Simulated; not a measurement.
Run report: C$_{3}$H$_{9}$B, nudged elastic band

System: C$_{3}$H$_{9}$B.
Method: RKS PBE0-D4/def2-SVP.

Figures and captions count atoms from 1; the log counts them from 0 in places.

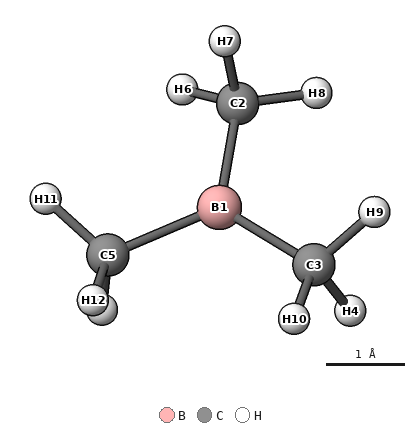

Figure 1. The input geometry (ball-and-stick view, seen at a tilt; atoms are numbered from 1 in the order of the input). Bond lengths as drawn: B–C 1.57 Å and C–H 1.09 to 1.10 Å.

Input
```yaml
crystal:
  periodic: [false, false, false]
  atoms:
    - {symbol: B, position_ang: [-0.014262, 0.019786, -0.019209]}
    - {symbol: C, position_ang: [1.190783, 0.797444, 0.614727]}
    - {symbol: C, position_ang: [-1.372440, -0.069951, 0.760824]}
    - {symbol: H, position_ang: [-1.268803, -0.900225, 1.475690]}
    - {symbol: C, position_ang: [0.164082, -0.700445, -1.400921]}
    - {symbol: H, position_ang: [2.172453, 0.419827, 0.316655]}
    - {symbol: H, position_ang: [1.130383, 1.822279, 0.216669]}
    - {symbol: H, position_ang: [1.149154, 0.890884, 1.702799]}
    - {symbol: H, position_ang: [-1.577254, 0.813711, 1.372274]}
    - {symbol: H, position_ang: [-2.245563, -0.294142, 0.144240]}
    - {symbol: H, position_ang: [0.971164, -0.294802, -2.016301]}
    - {symbol: H, position_ang: [-0.750398, -0.765948, -1.995462]}
    - {symbol: H, position_ang: [0.450901, -1.738417, -1.171885]}
basis:
  gaussian: {orbitals: def2-SVP}
hamiltonian: {xc: pbe0, dispersion: d4}
neb:
  images: 5
  climbing: true
  max_iterations: 40
  initial_path: idpp
  final_atoms:
    - {symbol: B, position_ang: [-1.096627, -0.362863, -0.588931]}
    - {symbol: C, position_ang: [1.545428, 0.739895, 1.244147]}
    - {symbol: C, position_ang: [-2.085013, 0.071056, 0.272065]}
    - {symbol: H, position_ang: [0.959259, -0.115877, 1.580053]}
    - {symbol: C, position_ang: [-0.059473, -0.869652, -1.583832]}
    - {symbol: H, position_ang: [2.330724, 0.403193, 0.567760]}
    - {symbol: H, position_ang: [0.897249, 1.449147, 0.729187]}
    - {symbol: H, position_ang: [1.996192, 1.228013, 2.107830]}
    - {symbol: H, position_ang: [-1.877333, 0.590764, 1.201162]}
    - {symbol: H, position_ang: [-3.137927, -0.088757, 0.059335]}
    - {symbol: H, position_ang: [0.535298, -0.068709, -2.028276]}
    - {symbol: H, position_ang: [-0.613271, -1.351021, -2.400469]}
    - {symbol: H, position_ang: [0.605693, -1.625191, -1.159931]}
```

Hardware: 4 threads of Arm Neoverse V1, 23 GiB of memory available, shared host.

Command:
```bash
dft run in.yaml --threads 4 --pin off --events-out ev --progress --plain --max-ram 9574MiB
```

Log
```
Functional definition: PBE0
  name "PBE0"
  cite "Adamo & Barone, J. Chem. Phys. 110, 6158 (1999) doi:10.1063/1.478522"
  cite "Perdew, Burke & Ernzerhof, Phys. Rev. Lett. 77, 3865 (1996) doi:10.1103/PhysRevLett.77.3865"
  parent pbe
  parameter a = 0.25
  parameter kappa = 0.804
  parameter beta = 0.06672455060314922
  exchange = (1 - a)*pbe_x(kappa = kappa, mu = beta*pi^2/3) + a*exact_x
  correlation = pbe_c(beta = beta)
1154 factors; integrals over basis functions are off by at most 3.3e-4 eV
mean field evaluation 1: about -3917.0569 eV, gradient 6.3e1 eV
mean field evaluation 2: about -3915.9797 eV, gradient 6.4e1 eV
mean field evaluation 4: about -3926.8651 eV, gradient 1.3e0 eV
mean field evaluation 8: about -3926.8665 eV, gradient 5.6e-3 eV
mean field -3926.86651712 eV, -144.3096827784 hartree, gradient 2.9e-5 eV, S^2 0.000000; 0 other end points of the search recorded, 0 dependent functions left out
the calculation of the forces begins
reference -3926.86654347 eV, -144.3096837468 hartree; 16, 16 occupied and 85, 85 virtual orbitals, 1154 factors
1152 factors; integrals over basis functions are off by at most 9.8e-4 eV
mean field evaluation 16: about -3924.4412 eV, gradient 1.1e1 eV
mean field -3924.76460418 eV, -144.2324389025 hartree, gradient 1.2e-5 eV, S^2 0.000000; 0 other end points of the search recorded, 0 dependent functions left out
[... from here on the field's lines of each further geometry are left out, up to the last ...]
WARN: NEB end point (image 0): max|allowed force component| = 2.803e-1 eV/Å (the criterion of neb.relax_end_points is 1.000e-2). That is over neb.f_tol: it is no minimum, so the barrier can be far off. Relax it first
WARN: NEB end point (image 6): max|allowed force component| = 3.096e-1 eV/Å (the criterion of neb.relax_end_points is 1.000e-2). That is over neb.f_tol: it is no minimum, so the barrier can be far off. Relax it first
NEB iter   1: max|band force component| = 3.220e0 eV/Å  barrier→ = 6.7958 eV  barrier← = 4.6798 eV  Δτ_max = 0.2000 Å  (177 SCF iters)
NEB iter   2: max|band force component| = 2.769e0 eV/Å  barrier→ = 5.7353 eV  barrier← = 3.6192 eV  Δτ_max = 0.2000 Å  (145 SCF iters)
NEB iter   3: max|band force component| = 3.305e0 eV/Å  barrier→ = 4.8951 eV  barrier← = 2.7791 eV  Δτ_max = 0.1011 Å  (137 SCF iters)
NEB iter   4: max|band force component| = 2.571e0 eV/Å  barrier→ = 4.5002 eV  barrier← = 2.3842 eV  Δτ_max = 0.2000 Å  (127 SCF iters)
NEB iter   5: max|band force component| = 2.008e0 eV/Å  barrier→ = 3.7778 eV  barrier← = 1.6618 eV  Δτ_max = 0.2000 Å  (134 SCF iters)
NEB iter   6: max|band force component| = 1.634e1 eV/Å  barrier→ = 4.6735 eV  barrier← = 2.5575 eV  Δτ_max = 0.1025 Å  (131 SCF iters)
NEB iter   7: max|band force component| = 6.180e0 eV/Å  barrier→ = 2.8624 eV  barrier← = 0.7464 eV  Δτ_max = 0.1970 Å  (128 SCF iters)
NEB iter   8: max|band force component| = 2.410e0 eV/Å  barrier→ = 2.6525 eV  barrier← = 0.5365 eV  Δτ_max = 0.1990 Å  (130 SCF iters)
NEB iter   9: max|band force component| = 1.233e0 eV/Å  barrier→ = 2.5961 eV  barrier← = 0.4801 eV  Δτ_max = 0.1973 Å  (132 SCF iters)
NEB iter  10: max|band force component| = 4.609e-1 eV/Å  barrier→ = 2.6276 eV  barrier← = 0.5116 eV  CI = image 3  Δτ_max = 0.1971 Å  (132 SCF iters)
NEB iter  11: max|band force component| = 2.190e0 eV/Å  barrier→ = 2.8331 eV  barrier← = 0.7170 eV  CI = image 3  Δτ_max = 0.1019 Å  (131 SCF iters)
NEB iter  12: max|band force component| = 1.002e0 eV/Å  barrier→ = 2.8169 eV  barrier← = 0.7009 eV  CI = image 3  Δτ_max = 0.1513 Å  (123 SCF iters)
NEB iter  13: max|band force component| = 8.966e-1 eV/Å  barrier→ = 2.8177 eV  barrier← = 0.7017 eV  CI = image 3  Δτ_max = 0.2000 Å  (129 SCF iters)
NEB iter  14: max|band force component| = 1.363e0 eV/Å  barrier→ = 2.8075 eV  barrier← = 0.6915 eV  CI = image 3  Δτ_max = 0.0991 Å  (123 SCF iters)
NEB iter  15: max|band force component| = 9.817e-2 eV/Å  barrier→ = 2.8017 eV  barrier← = 0.6857 eV  CI = image 3  Δτ_max = 0.0351 Å  (122 SCF iters)
NEB iter  16: max|band force component| = 1.110e-1 eV/Å  barrier→ = 2.7997 eV  barrier← = 0.6837 eV  CI = image 3  Δτ_max = 0.0176 Å  (116 SCF iters)
NEB iter  17: max|band force component| = 7.387e-2 eV/Å  barrier→ = 2.7984 eV  barrier← = 0.6824 eV  CI = image 3  Δτ_max = 0.0176 Å  (119 SCF iters)
NEB iter  18: max|band force component| = 6.549e-2 eV/Å  barrier→ = 2.7972 eV  barrier← = 0.6812 eV  CI = image 3  Δτ_max = 0.0175 Å  (119 SCF iters)
NEB iter  19: max|band force component| = 1.136e-1 eV/Å  barrier→ = 2.7963 eV  barrier← = 0.6802 eV  CI = image 3  Δτ_max = 0.0088 Å  (120 SCF iters)
NEB iter  20: max|band force component| = 3.998e-2 eV/Å  barrier→ = 2.7959 eV  barrier← = 0.6798 eV  CI = image 3  Δτ_max = 0.0175 Å  (111 SCF iters)
the calculation of the forces begins
reference -3924.76090700 eV, -144.2323030339 hartree; 16, 16 occupied and 85, 85 virtual orbitals, 1154 factors
these checks for a lower state are left out or cut short: stability, starts, cluster_reference, orbital_swaps, neighbouring_geometries, increment
1154 factors; integrals over basis functions are off by at most 9.9e-4 eV
mean field -3924.76840212 eV, -144.2325784742 hartree, gradient 1.6e-6 eV, S^2 0.000000; 0 other end points of the search recorded, 0 dependent functions left out
the calculation of the forces begins
reference -3924.76843161 eV, -144.2325795582 hartree; 16, 16 occupied and 85, 85 virtual orbitals, 1154 factors
NEB iter  21: max|band force component| = 4.998e-2 eV/Å  barrier→ = 2.7952 eV  barrier← = 0.6792 eV  CI = image 3  CI's point: of a kind that is not told: the force calls were inconclusive, a negative curvature could not be distinguished from the path's own, the only one lies far off the path, or fixed occupations may fill a level only in part  Δτ_max = 0.0000 Å  (842 SCF iters)
```

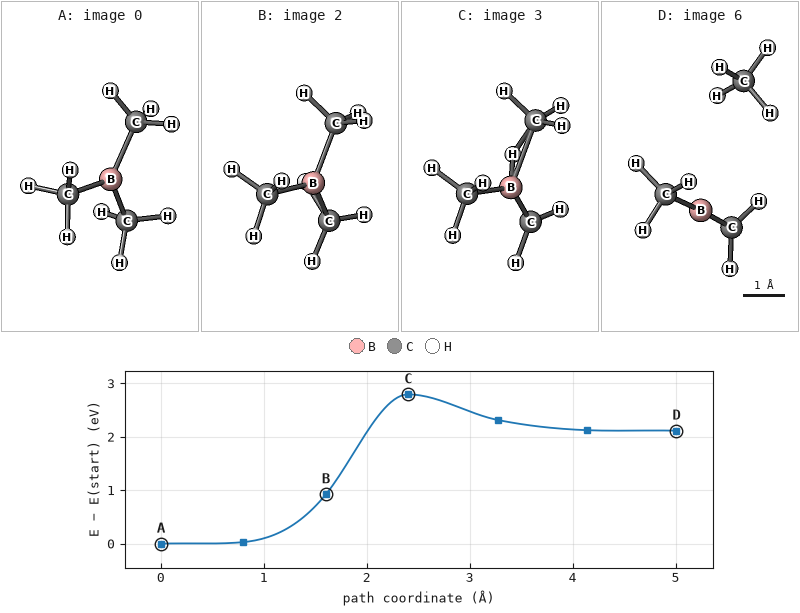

Figure 2. Images of the last band (counted from 0; ball-and-stick, seen at a tilt) above the energy along the path; the line is a cubic interpolation that uses the forces. The highest image is number 3, 2.795 eV above the start and 0.679 eV above the end (the climbing image); the end lies 2.116 eV above the start. The path is 5.01 Å long. The band converged in 21 iterations. The end points carry forces over 0.1 eV/Å, so they aren't fully relaxed minima and the barriers are approximate.

```
Total energy: -3924.23963751 eV, -144.2131467332 hartree
Atom 0 at    -0.301869     0.057289    -0.153179 Å, force    -0.000061     0.015211    -0.006282 eV/Å
Atom 1 at     1.049924     0.434332     0.945201 Å, force    -0.003015     0.008245     0.022112 eV/Å
Atom 2 at    -1.601585     0.336610     0.420832 Å, force    -0.027094    -0.003263     0.001783 eV/Å
Atom 3 at    -0.112494    -0.256035     1.093506 Å, force     0.012409    -0.017966    -0.003354 eV/Å
Atom 4 at     0.190291    -0.664627    -1.462905 Å, force    -0.003106     0.010361    -0.000341 eV/Å
Atom 5 at     1.837677    -0.326532     0.894290 Å, force    -0.001139    -0.005594     0.001718 eV/Å
Atom 6 at     1.357531     1.317054     0.364963 Å, force     0.004006    -0.007528    -0.008143 eV/Å
Atom 7 at     0.919923     0.775458     1.984804 Å, force    -0.000557     0.007148    -0.005523 eV/Å
Atom 8 at    -1.749503     0.812285     1.397060 Å, force     0.010615     0.001750     0.001087 eV/Å
Atom 9 at    -2.538414     0.055151    -0.076160 Å, force     0.005886    -0.001082    -0.004393 eV/Å
Atom 10 at     0.910954    -0.045477    -2.024241 Å, force    -0.000463    -0.002255    -0.002271 eV/Å
Atom 11 at    -0.656515    -0.873475    -2.133886 Å, force    -0.000397    -0.003522     0.002625 eV/Å
Atom 12 at     0.694278    -1.622032    -1.250185 Å, force     0.002915    -0.001505     0.000985 eV/Å
Dipole moment:     0.347611     0.008132     0.236697 e Å
```

The last band as extended XYZ (Å, eV, eV/Å)
```
13
Properties=species:S:1:pos:R:3:forces:R:3 image=0 energy=-3927.03481
B    -0.0143    0.0198   -0.0192   -0.0028  -0.0007  -0.0013
C     1.1908    0.7974    0.6147   -0.0712  -0.0923  -0.0160
C    -1.3724   -0.0700    0.7608    0.0788   0.0277  -0.0817
H    -1.2688   -0.9002    1.4757    0.0475  -0.1908   0.1564
C     0.1641   -0.7004   -1.4009   -0.0194   0.0833   0.0795
H     2.1725    0.4198    0.3167    0.2505  -0.0968  -0.0837
H     1.1304    1.8223    0.2167   -0.0346   0.2222  -0.1039
H     1.1492    0.8909    1.7028   -0.0160   0.0281   0.2803
H    -1.5773    0.8137    1.3723   -0.0429   0.2241   0.1585
H    -2.2456   -0.2941    0.1442   -0.2246  -0.0627  -0.1646
H     0.9712   -0.2948   -2.0163    0.2133   0.1029  -0.1531
H    -0.7504   -0.7659   -1.9955   -0.2433  -0.0172  -0.1470
H     0.4509   -1.7384   -1.1719    0.0648  -0.2279   0.0765
13
Properties=species:S:1:pos:R:3:forces:R:3 image=1 energy=-3927.00514
B    -0.0580    0.0622   -0.0546    0.0279  -0.0169   0.0192
C     1.1796    0.6909    0.6934    0.0245   0.0190  -0.0195
C    -1.4252    0.0167    0.7030    0.0144  -0.0437   0.0309
H    -1.1976   -0.7980    1.4210   -0.1925  -0.1031   0.0921
C     0.1610   -0.6449   -1.4456    0.0063   0.0128  -0.0013
H     2.0664    0.0381    0.6363    0.0378   0.0342  -0.0251
H     1.4618    1.6266    0.1776    0.0243   0.0230  -0.0150
H     0.9893    0.9409    1.7485    0.0188   0.0114  -0.0192
H    -1.6342    0.8923    1.3373    0.0171   0.0262  -0.0425
H    -2.3208   -0.2713    0.1350    0.0233   0.0049  -0.0200
H     0.8125   -0.0554   -2.1118    0.0136   0.0013  -0.0061
H    -0.7558   -0.9182   -1.9886   -0.0064   0.0276   0.0127
H     0.7212   -1.5798   -1.2514   -0.0090   0.0033  -0.0060
13
Properties=species:S:1:pos:R:3:forces:R:3 image=2 energy=-3926.11135
B    -0.1292    0.1231   -0.1095    0.5793   0.2708   0.1011
C     1.1055    0.5696    0.7999    0.1346   0.2162  -0.3075
C    -1.4829    0.2138    0.5635    0.3688  -0.1747   0.2816
H    -0.6920   -0.4877    1.1112   -2.0272  -0.8039   0.0343
C     0.1640   -0.6654   -1.4508   -0.0134   0.0653   0.0207
H     1.9200   -0.1722    0.7822    0.1078   0.1347  -0.0990
H     1.4523    1.4838    0.3048    0.5154   0.2658   0.0063
H     0.9083    0.8292    1.8578   -0.1672  -0.0407  -0.2613
H    -1.6998    0.8588    1.4205    0.1169   0.3317  -0.0819
H    -2.4041   -0.1805    0.0985    0.4325  -0.3551   0.2509
H     0.8453   -0.0510   -2.0646    0.0115  -0.0228  -0.0379
H    -0.7070   -0.9244   -2.0713   -0.0536   0.0542   0.0764
H     0.7199   -1.5971   -1.2421   -0.0055   0.0582   0.0163
13
Properties=species:S:1:pos:R:3:forces:R:3 image=3 energy=-3924.23961
B    -0.3019    0.0573   -0.1532   -0.0001   0.0152  -0.0063
C     1.0499    0.4343    0.9452   -0.0030   0.0082   0.0221
C    -1.6016    0.3366    0.4208   -0.0271  -0.0033   0.0018
H    -0.1125   -0.2560    1.0935    0.0124  -0.0180  -0.0034
C     0.1903   -0.6646   -1.4629   -0.0031   0.0104  -0.0003
H     1.8377   -0.3265    0.8943   -0.0011  -0.0056   0.0017
H     1.3575    1.3171    0.3650    0.0040  -0.0075  -0.0081
H     0.9199    0.7755    1.9848   -0.0006   0.0071  -0.0055
H    -1.7495    0.8123    1.3971    0.0106   0.0018   0.0011
H    -2.5384    0.0552   -0.0762    0.0059  -0.0011  -0.0044
H     0.9110   -0.0455   -2.0242   -0.0005  -0.0023  -0.0023
H    -0.6565   -0.8735   -2.1339   -0.0004  -0.0035   0.0026
H     0.6943   -1.6220   -1.2502    0.0029  -0.0015   0.0010
13
Properties=species:S:1:pos:R:3:forces:R:3 image=4 energy=-3924.71890
B    -0.6539   -0.0433   -0.3970   -0.1701  -0.0553  -0.1048
C     1.1658    0.3456    1.1905    0.0594  -0.0145   0.1022
C    -1.7794    0.4254    0.2931   -0.0916   0.0123  -0.0343
H     0.2094   -0.2237    1.1345    0.1800   0.0106   0.0193
C     0.1814   -0.6893   -1.5171   -0.0121  -0.0079  -0.0299
H     1.9863   -0.3676    1.0568    0.0904   0.0175   0.0591
H     1.2455    1.1579    0.4572   -0.0674  -0.0485   0.0107
H     1.1571    0.7777    2.1980    0.1275   0.0371   0.0783
H    -1.8110    0.8655    1.2909   -0.0232  -0.0128  -0.0237
H    -2.7451    0.3350   -0.2146   -0.1014   0.0762  -0.0257
H     0.9524   -0.0344   -1.9507   -0.0159   0.0215   0.0166
H    -0.5539   -0.9037   -2.3120    0.0298  -0.0391  -0.0708
H     0.6454   -1.6450   -1.2294   -0.0054   0.0028   0.0031
13
Properties=species:S:1:pos:R:3:forces:R:3 image=5 energy=-3924.91001
B    -0.9127   -0.0724   -0.6588   -0.0032  -0.0052  -0.0324
C     1.3104    0.3011    1.4061    0.0414   0.0104   0.0146
C    -1.9362    0.4894    0.0973   -0.0295   0.0374  -0.0516
H     0.3932   -0.3036    1.4010   -0.0043  -0.0185   0.0250
C     0.1000   -0.7187   -1.6071   -0.0272  -0.0225   0.0170
H     2.1710   -0.3431    1.1843    0.0245   0.0100   0.0131
H     1.2422    1.0986    0.6537   -0.0047  -0.0005   0.0117
H     1.4263    0.7549    2.3986    0.0285  -0.0007   0.0169
H    -1.8157    0.9439    1.0831   -0.0036  -0.0169  -0.0013
H    -2.9509    0.5190   -0.3156   -0.0238  -0.0012   0.0177
H     0.9054   -0.0354   -1.9155   -0.0099   0.0071  -0.0080
H    -0.4701   -0.9859   -2.5156    0.0121  -0.0026  -0.0239
H     0.5372   -1.6478   -1.2115   -0.0003   0.0035   0.0012
13
Properties=species:S:1:pos:R:3:forces:R:3 image=6 energy=-3924.91879
B    -0.9943   -0.0285   -0.8316    0.2246  -0.1349  -0.1361
C     1.3669    0.2403    1.5992    0.0025  -0.0039   0.0033
C    -2.0078    0.6114   -0.1461   -0.0983   0.0566   0.0555
H     0.5260   -0.4433    1.7196   -0.2258  -0.1808   0.0314
C     0.0765   -0.7452   -1.6454   -0.0691   0.0498   0.0651
H     2.1724   -0.2608    1.0629    0.2156  -0.1358  -0.1493
H     1.0471    1.1206    1.0414   -0.0899   0.2386  -0.1557
H     1.7230    0.5484    2.5819    0.0943   0.0817   0.2670
H    -1.8874    1.0116    0.8548    0.0541   0.1184   0.3096
H    -2.9933    0.7486   -0.5813   -0.2957   0.0359  -0.1435
H     0.9357   -0.1115   -1.8754    0.2265   0.1782  -0.0599
H    -0.3855   -1.0216   -2.6022   -0.1237  -0.0561  -0.2181
H     0.4208   -1.6702   -1.1777    0.0850  -0.2478   0.1307
```

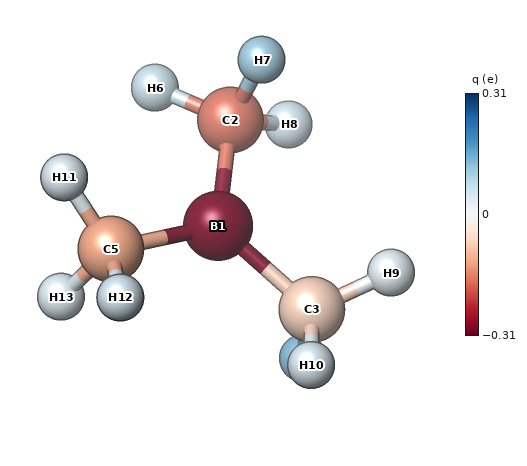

Figure 3. Mulliken charges, as the colour of each atom (ball-and-stick view, seen at a tilt; atoms are numbered from 1 in the order of the input). By element: B −0.29, C −0.18 to −0.07 and H +0.04 to +0.16 e.

Key numbers

| quantity | value |
| --- | --- |
| outcome | converged |
| highest image above the start | 2.795 eV |
| highest image above the end | 0.679 eV |
| dipole moment (one image of the band) | 2.02 D |
| wall time | 2.6 min (CPU time 9.7 min) |
| peak memory | 0.54 GiB |
